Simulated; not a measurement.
## Geometry relaxation of CH5AlCl2O (part 1 of 2)

- system: CH5AlCl2O
- method: RKS PBE0-D4/def2-TZVP

The geometry is a transition state displaced along its imaginary mode. The reaction was set up to form Al1–H7 and O2–H6 and to break Al1–O2 and H6–H7 (atoms counted from 1 in the order of the input); sticks are drawn by distance alone. Figures and captions count atoms from 1; the log counts them from 0 in places.

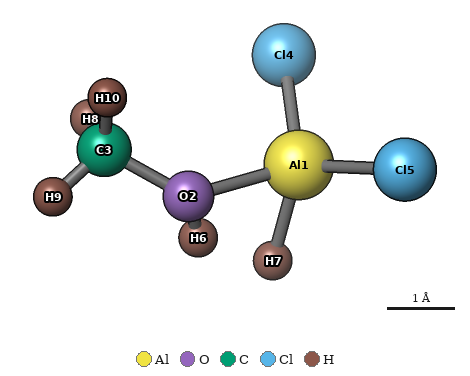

Fig. 1: The starting structure (ball-and-stick view, seen at a tilt; atoms are numbered from 1 in the order of the input). Sticks mark near contacts.

### Input
```yaml
crystal:
  periodic: [false, false, false]
  atoms:
    - {symbol: Al, position_ang: [0.176814, 1.260147, 0.837301]}
    - {symbol: O, position_ang: [0.522918, -0.364746, -0.022811]}
    - {symbol: C, position_ang: [-0.355795, -1.324802, -0.670452]}
    - {symbol: Cl, position_ang: [-1.766477, 1.917679, 0.359045]}
    - {symbol: Cl, position_ang: [0.868233, 1.395891, 2.798226]}
    - {symbol: H, position_ang: [0.976523, 0.233031, -0.509226]}
    - {symbol: H, position_ang: [1.296124, 1.599281, -0.325954]}
    - {symbol: H, position_ang: [-1.083056, -0.811408, -1.297086]}
    - {symbol: H, position_ang: [0.256628, -2.002848, -1.258066]}
    - {symbol: H, position_ang: [-0.891913, -1.902326, 0.088923]}
basis:
  gaussian: {orbitals: def2-TZVP}
hamiltonian: {xc: pbe0, dispersion: d4}
relax: {f_tol: 0.005, max_steps: 200}
```

Hardware: 8 threads of AMD EPYC, 31 GiB of memory available, shared host.

Run as:
```bash
dft run in.yaml --threads 8 --pin off --events-out ev --progress --plain --max-ram 19148MiB
```

### The program's output
```
Functional definition: PBE0
  name "PBE0"
  cite "Adamo & Barone, J. Chem. Phys. 110, 6158 (1999) doi:10.1063/1.478522"
  cite "Perdew, Burke & Ernzerhof, Phys. Rev. Lett. 77, 3865 (1996) doi:10.1103/PhysRevLett.77.3865"
  parent pbe
  parameter a = 0.25
  parameter kappa = 0.804
  parameter beta = 0.06672455060314922
  exchange = (1 - a)*pbe_x(kappa = kappa, mu = beta*pi^2/3) + a*exact_x
  correlation = pbe_c(beta = beta)
1366 factors; their error is unknown
mean field evaluation 1: about -34794.6582 eV, gradient 4.7e1 eV
mean field evaluation 2: about -34792.9447 eV, gradient 5.7e1 eV
mean field evaluation 4: about -34798.6215 eV, gradient 2.2e0 eV
mean field evaluation 8: about -34798.6312 eV, gradient 3.0e-2 eV
mean field evaluation 16: about -34798.7143 eV, gradient 9.0e-5 eV
mean field -34798.71427191 eV, -1278.8291620768 hartree, gradient 1.9e-5 eV, S^2 0.000000; 0 other end points of the search recorded, 0 dependent functions left out
the calculation of the forces begins
reference -34798.71430482 eV, -1278.8291632866 hartree; 33, 33 occupied and 170, 170 virtual orbitals, 1366 factors
relax step   1: F+E_penalty+E_count = -34798.91512888 eV  Δ(F+E_penalty+E_count) = +0.000e0 eV  max|allowed force component| = 5.010e0 eV/Å  Δτ_max = 0.0000 Å  (28 SCF iters, accepted)
these checks for a lower state are left out or cut short: starts, cluster_reference, orbital_swaps, neighbouring_geometries, increment
1366 factors; their error is unknown
mean field -34799.24042126 eV, -1278.8484977088 hartree, gradient 2.3e-5 eV, S^2 0.000000; 0 other end points of the search recorded, 0 dependent functions left out
[... from here on the field's lines of each further geometry are left out, up to the last ...]
relax step   2: F+E_penalty+E_count = -34799.44069570 eV  Δ(F+E_penalty+E_count) = -5.256e-1 eV  max|allowed force component| = 1.133e0 eV/Å  Δτ_max = 0.1967 Å  (29 SCF iters, accepted)
relax step   3: F+E_penalty+E_count = -34799.56939434 eV  Δ(F+E_penalty+E_count) = -1.287e-1 eV  max|allowed force component| = 1.000e0 eV/Å  Δτ_max = 0.1331 Å  (29 SCF iters, accepted)
relax step   4: F+E_penalty+E_count = -34799.66171221 eV  Δ(F+E_penalty+E_count) = -9.232e-2 eV  max|allowed force component| = 1.217e0 eV/Å  Δτ_max = 0.1452 Å  (28 SCF iters, accepted)
relax step   5: F+E_penalty+E_count = -34799.73478685 eV  Δ(F+E_penalty+E_count) = -7.307e-2 eV  max|allowed force component| = 1.354e0 eV/Å  Δτ_max = 0.1996 Å  (29 SCF iters, accepted)
relax step   6: F+E_penalty+E_count = -34799.79075113 eV  Δ(F+E_penalty+E_count) = -5.596e-2 eV  max|allowed force component| = 2.901e-1 eV/Å  Δτ_max = 0.2000 Å  (27 SCF iters, accepted)
relax step   7: F+E_penalty+E_count = -34799.81933873 eV  Δ(F+E_penalty+E_count) = -2.859e-2 eV  max|allowed force component| = 3.232e-1 eV/Å  Δτ_max = 0.1793 Å  (28 SCF iters, accepted)
relax step   8: F+E_penalty+E_count = -34799.82825113 eV  Δ(F+E_penalty+E_count) = -8.912e-3 eV  max|allowed force component| = 6.473e-2 eV/Å  Δτ_max = 0.0932 Å  (30 SCF iters, accepted)
relax step   9: F+E_penalty+E_count = -34799.83292296 eV  Δ(F+E_penalty+E_count) = -4.672e-3 eV  max|allowed force component| = 3.173e-1 eV/Å  Δτ_max = 0.1951 Å  (28 SCF iters, accepted)
relax step  10: F+E_penalty+E_count = -34799.83842286 eV  Δ(F+E_penalty+E_count) = -5.500e-3 eV  max|allowed force component| = 1.301e-1 eV/Å  Δτ_max = 0.0410 Å  (31 SCF iters, accepted)
relax step  11: F+E_penalty+E_count = -34799.84084764 eV  Δ(F+E_penalty+E_count) = -2.425e-3 eV  max|allowed force component| = 1.507e-1 eV/Å  Δτ_max = 0.0726 Å  (30 SCF iters, accepted)
relax step  12: F+E_penalty+E_count = -34799.84286564 eV  Δ(F+E_penalty+E_count) = -2.018e-3 eV  max|allowed force component| = 2.344e-2 eV/Å  Δτ_max = 0.0517 Å  (30 SCF iters, accepted)
relax step  13: F+E_penalty+E_count = -34799.84345130 eV  Δ(F+E_penalty+E_count) = -5.857e-4 eV  max|allowed force component| = 4.663e-2 eV/Å  Δτ_max = 0.0401 Å  (29 SCF iters, accepted)
relax step  14: F+E_penalty+E_count = -34799.84380466 eV  Δ(F+E_penalty+E_count) = -3.534e-4 eV  max|allowed force component| = 4.308e-2 eV/Å  Δτ_max = 0.0282 Å  (30 SCF iters, accepted)
relax step  15: F+E_penalty+E_count = -34799.84414746 eV  Δ(F+E_penalty+E_count) = -3.428e-4 eV  max|allowed force component| = 2.284e-2 eV/Å  Δτ_max = 0.0340 Å  (30 SCF iters, accepted)
relax step  16: F+E_penalty+E_count = -34799.84425627 eV  Δ(F+E_penalty+E_count) = -1.088e-4 eV  max|allowed force component| = 1.479e-2 eV/Å  Δτ_max = 0.0206 Å  (31 SCF iters, accepted)
relax step  17: F+E_penalty+E_count = -34799.84424743 eV  Δ(F+E_penalty+E_count) = +8.848e-6 eV  max|allowed force component| = 1.036e-2 eV/Å  Δτ_max = 0.0162 Å  (31 SCF iters, rejected (line search))
the calculation of the forces begins
reference -34799.63091491 eV, -1278.8628480858 hartree; 33, 33 occupied and 170, 170 virtual orbitals, 1366 factors
relax step  18: F+E_penalty+E_count = -34799.84429513 eV  Δ(F+E_penalty+E_count) = -3.885e-5 eV  max|allowed force component| = 4.489e-3 eV/Å  Δτ_max = 0.0079 Å  (32 SCF iters, accepted)
1366 factors; their error is unknown
mean field evaluation 160: about -34799.6309 eV, gradient 5.8e-5 eV
```

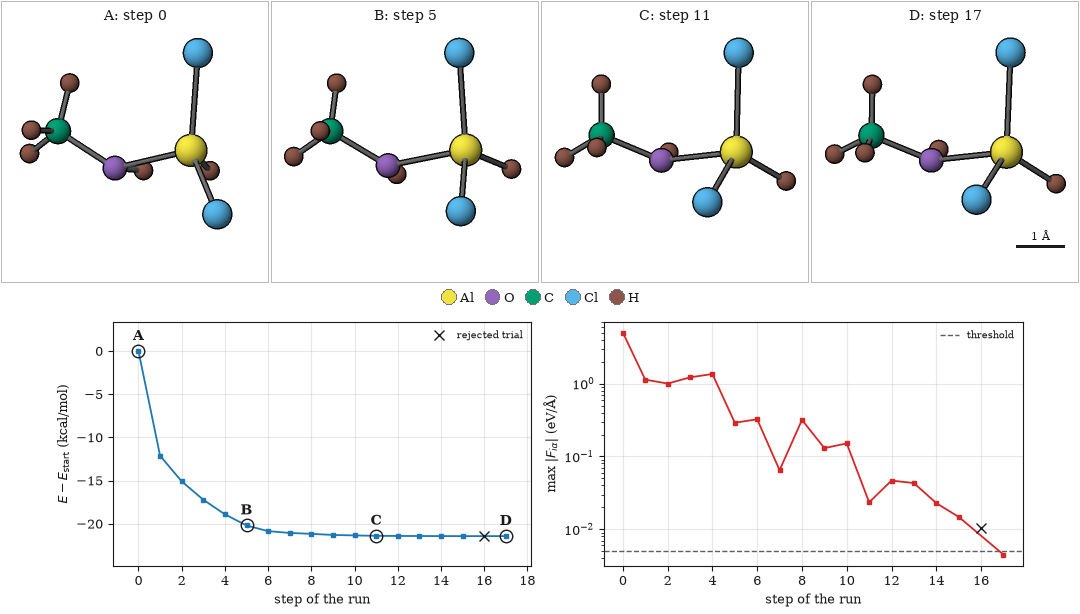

Fig. 2: Frames of the relaxation (ball-and-stick view, seen at a tilt) above the curves, on which the letters mark them (the first geometry is step 0 here and step 1 in the log).

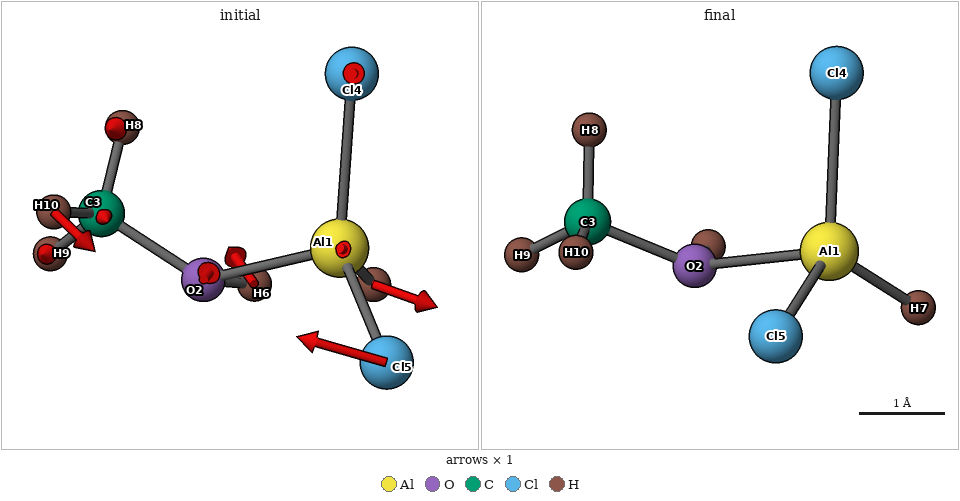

Fig. 3: Before (left) and after (right) the relaxation, at one scale (ball-and-stick view, seen at a tilt). The red arrows give the displacements, at true length. The atom that moves furthest after the best rigid fit is Cl5 (1.13 Å). Largest moves by element: Cl 1.13 Å, H 0.90 Å, O 0.48 Å, Al 0.23 Å, C 0.22 Å. Among the contacts that change: Al1–H7 1.650 → 1.575 Å, Al1–O2 1.871 → 1.942 Å, O2–H6 0.894 → 0.964 Å, Al1–Cl5 2.084 → 2.119 Å. Among the angles that change: Al1–O2–H6 76.3° → 112.5°, O2–Al1–H7 74.3° → 99.9°, O2–Al1–Cl5 115.3° → 100.1°. After 17 geometry steps the energy has fallen by 21.4 kcal/mol. The largest force component goes from 5 to 0.0045 eV/Å. The line search rejected the trial step at point 16 (counted from 0) and went back. (Atoms are counted from 1 in the order of the input.)

```
mean field -34799.63088200 eV, -1278.8628468764 hartree, gradient 1.3e-5 eV, S^2 0.000000; 1 other end points of the search recorded, 0 dependent functions left out
the calculation of the forces begins
reference -34799.63091491 eV, -1278.8628480858 hartree; 33, 33 occupied and 170, 170 virtual orbitals, 1366 factors
Total energy: -34799.84432803 eV, -1278.8706908736 hartree
Atom 0 at     0.284053     1.390944     0.662346 Å, force     0.003042    -0.004489     0.001971 eV/Å
Atom 1 at     0.601886    -0.179120    -0.435227 Å, force    -0.001683    -0.000819    -0.001503 eV/Å
Atom 2 at    -0.306425    -1.301418    -0.425690 Å, force    -0.001389    -0.002159     0.000006 eV/Å
Atom 3 at    -1.633187     1.970051    -0.060287 Å, force     0.001070     0.000194     0.001289 eV/Å
Atom 4 at     0.247408     0.500386     2.584743 Å, force    -0.002361     0.001368    -0.001059 eV/Å
Atom 5 at     0.851114     0.047349    -1.338202 Å, force     0.002437     0.001301    -0.000542 eV/Å
Atom 6 at     1.508886     2.279403     0.226194 Å, force    -0.001735     0.002354    -0.001548 eV/Å
Atom 7 at    -1.246223    -1.025232    -0.903460 Å, force     0.001105     0.000019     0.000928 eV/Å
Atom 8 at     0.167838    -2.141126    -0.931578 Å, force    -0.001139     0.001930     0.001354 eV/Å
Atom 9 at    -0.475350    -1.541338     0.621059 Å, force     0.000652     0.000301    -0.000896 eV/Å
Dipole moment:     0.224171    -0.834232    -0.837345 e Å
```

### Trajectory as extended XYZ (Å, eV, eV/Å), 18 frames, from step=1 to step=18
```
10
Properties=species:S:1:pos:R:3:forces:R:3 step=1 energy=-34798.91513
Al    0.1768    1.2601    0.8373    0.2774   1.0235  -0.1014
O     0.5229   -0.3647   -0.0228   -3.8452  -5.0097   3.7407
C    -0.3558   -1.3248   -0.6705    0.2085   0.1756   0.0073
Cl   -1.7665    1.9177    0.3590   -0.0657  -0.1642   0.0862
Cl    0.8682    1.3959    2.7982   -0.0824  -0.1205   0.2313
H     0.9765    0.2330   -0.5092    3.1862   2.7936  -4.3283
H     1.2961    1.5993   -0.3260   -0.0602   0.8956   0.4014
H    -1.0831   -0.8114   -1.2971    0.0349   0.0920  -0.0368
H     0.2566   -2.0028   -1.2581    0.0562  -0.0047  -0.0740
H    -0.8919   -1.9023    0.0889    0.2903   0.3189   0.0736
10
Properties=species:S:1:pos:R:3:forces:R:3 step=2 energy=-34799.44070
Al    0.2156    1.2884    0.8024    0.0402   0.7749   0.1197
O     0.4836   -0.4116   -0.0029   -0.3548  -0.2744   0.8065
C    -0.3806   -1.3478   -0.6682    0.0986   0.1667  -0.0826
Cl   -1.7616    1.8873    0.3712   -0.0557  -0.1364   0.0198
Cl    0.8448    1.3742    2.8001   -0.0633  -0.1438   0.0716
H     1.0295    0.1592   -0.5677    0.5698  -0.3398  -1.1328
H     1.3244    1.7900   -0.2875   -0.1866  -0.0183   0.2346
H    -1.0878   -0.8161   -1.3042   -0.0382  -0.0369  -0.0041
H     0.2425   -2.0246   -1.2493   -0.0514  -0.0540  -0.0290
H    -0.9104   -1.8992    0.1060    0.0413   0.0620  -0.0038
10
Properties=species:S:1:pos:R:3:forces:R:3 step=3 energy=-34799.56939
Al    0.2357    1.3313    0.7793   -0.1948   0.2900   0.2595
O     0.4951   -0.3959   -0.0176    0.9233   0.7485  -0.5445
C    -0.3868   -1.3296   -0.6535    0.0127   0.0372  -0.0531
Cl   -1.7816    1.8275    0.3761    0.0063  -0.0744  -0.0053
Cl    0.8029    1.3131    2.8070   -0.0451  -0.0887  -0.0471
H     1.1050    0.0884   -0.6514   -0.6375  -1.0005   0.3776
H     1.3194    1.8498   -0.2659    0.0837   0.1712   0.0007
H    -1.0896   -0.8055   -1.3015   -0.0354  -0.0336   0.0208
H     0.2155   -2.0398   -1.2198   -0.0681  -0.0255   0.0246
H    -0.9157   -1.8394    0.1472   -0.0450  -0.0242  -0.0332
10
Properties=species:S:1:pos:R:3:forces:R:3 step=4 energy=-34799.66171
Al    0.2575    1.3788    0.7528   -0.0619   0.0462   0.1070
O     0.5280   -0.3693   -0.0499    1.2173   0.7587  -1.1173
C    -0.3938   -1.3085   -0.6273   -0.0480  -0.0686  -0.0267
Cl   -1.7987    1.7418    0.3677    0.0765   0.0045  -0.0363
Cl    0.7397    1.2054    2.8048   -0.0069  -0.0063  -0.1503
H     1.1657   -0.0044   -0.7377   -0.9716  -0.8509   0.9292
H     1.3529    1.9903   -0.2515   -0.1531   0.0266   0.1974
H    -1.0967   -0.7979   -1.2862   -0.0086   0.0015   0.0420
H     0.1712   -2.0662   -1.1749   -0.0466   0.0573   0.0895
H    -0.9257   -1.7700    0.2021    0.0029   0.0310  -0.0344
```

The PBE0-D4/def2-TZVP run behind this (10 atoms in its input) took 44 s of wall time on 8 threads of AMD EPYC 7R43. The machine was shared, so the time is rough. The program was a development build.
